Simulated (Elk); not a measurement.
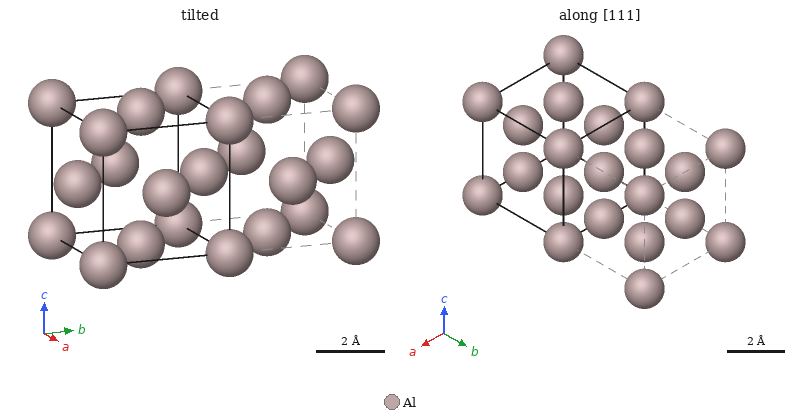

Spheres-only representation of a periodic structure, projected slightly off an axis and along [111]. The picture spans 1×2×1 cells, one conventional unit cell being drawn with solid lines. Cell: a = 4.048 Å, b = 4.048 Å, c = 4.048 Å, α = 90.00°, β = 90.00°, γ = 90.00°.

The element is aluminium. It is face-centred cubic, space group Fm-3m (No. 225). The arrangement is known as face-centred cubic (Cu type). The cell holds four atoms. The neighbours of Al are twelve Al in a cuboctahedral arrangement at about 2.9 Å.

Provenance: a structure as deposited in the Crystallography Open Database. Earlier steps of the study may have refined or changed the cell and positions. A calculation with Elk used it as input.

The Elk run behind this needed 7 s of wall time on one thread (processor not recorded).
